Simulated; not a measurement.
# Infrared and Raman lines of SrCl₂

SrCl₂ (space group Fm3̄m, No. 225); a = 6.787 Å. Zone-centre modes computed with LDA by linear response (a plane-wave cutoff of 762 eV and 6 × 6 × 6 k-points). Each line is drawn with a width of 8 cm⁻¹, chosen for the plot; the lines are those of transverse modes, and the longitudinal ones of polar modes lie higher.

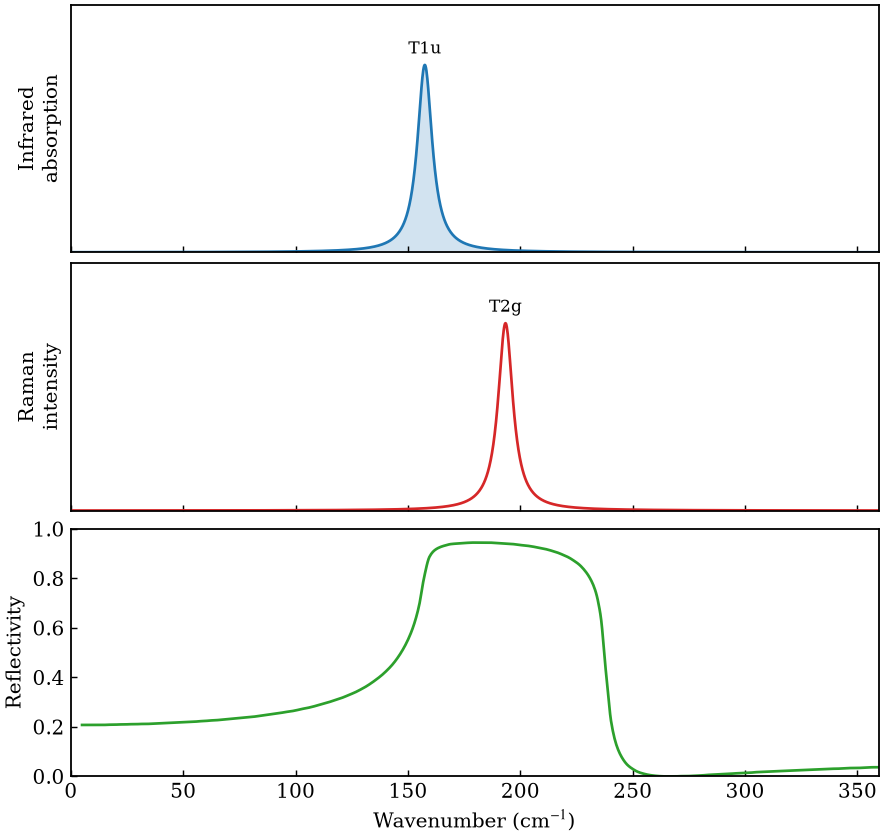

Of the 9 modes at the zone centre three are acoustic. The other 6 lie at two frequencies. Only the T1u mode at 157.5 cm⁻¹ shows in the infrared spectrum. Only the T2g mode at 193.4 cm⁻¹ shows in the Raman spectrum. The crystal has a centre of inversion, so no mode shows in both spectra. The vibrations raise the dielectric constant from 3.14 (electrons alone) to 7.15. By the Lyddane–Sachs–Teller relation the longitudinal partner of the single infrared mode then lies at 238 cm⁻¹. More than 80 % of the light is reflected from about 155 to 230 cm⁻¹: the reststrahlen band. The reflectivity treats each mode as an oscillator whose damping is assumed to be 2 % of its frequency.

| frequency (cm⁻¹) | modes | symmetry | infrared (strongest = 100) | Raman (strongest = 100) |
| --- | --- | --- | --- | --- |
| 157.5 | 3 | T1u | 100 | 0 |
| 193.4 | 3 | T2g | 0 | 100 |

Measured cost: 69 s on 4 threads of Arm Neoverse V2, shared host (DFPT phonons and Raman tensors, LDA, SrCl2, 3 atoms, k-mesh 6×6×6, cutoff 761.9 eV).
